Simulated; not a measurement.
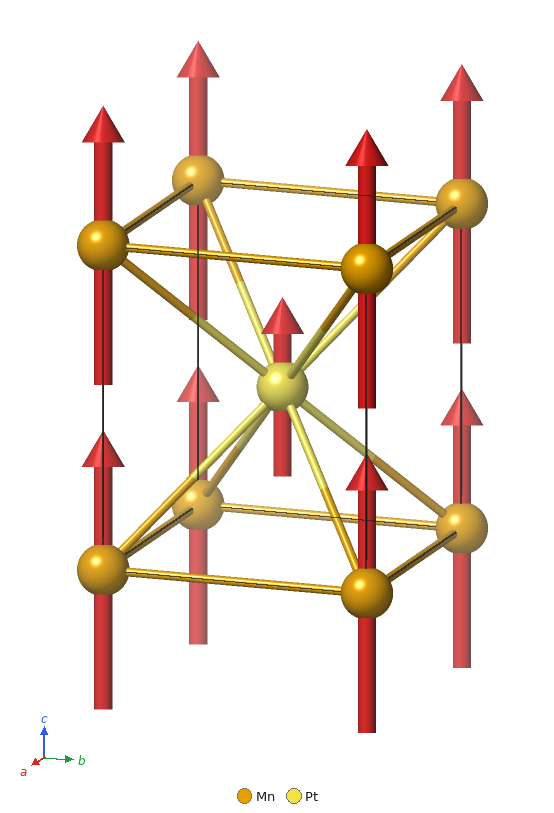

We look at a ball-and-stick model of the crystal slightly off an axis. The simulation cell is outlined; an atom on or near a face, edge or corner is repeated at each equivalent position. Arrows are the site magnetic moments above 0.25 μB; longer means larger, and red and blue are up and down (without spin-orbit coupling the axis itself is arbitrary).

This is the state reached for MnPt. Results below were computed with DFT PBE, scalar-relativistic, plane waves, PAW; the settings were a cutoff energy of 420 eV, a 16×16×12 grid in reciprocal space, Gaussian smearing of 0.1 eV, collinear spins.

Q: Name the magnetic order and give the moments.

A: Ferromagnetic (within this cell). Site moments: 1 Mn +3.9 μB and 1 Pt +0.4 μB. The net spin moment of the whole cell is 4.4 μB.

It derives from a structure as deposited in the Crystallography Open Database, with elements exchanged, so it need not be a known form of the compound. What is shown is the relaxed result from DFT PBE, scalar-relativistic, plane waves, PAW.

Timing: the PBE cell relaxation behind this (2 atoms in its input) took 3.7 min of wall time on one thread of Arm Neoverse V1, with a peak memory of 0.61 GiB. The command was `dft run input.yaml --threads 1 --pin off --max-ram 2560MiB --backend cpu --events-out ev --progress --plain --runs-dir out`. The host was shared with other jobs. The program was a development build.
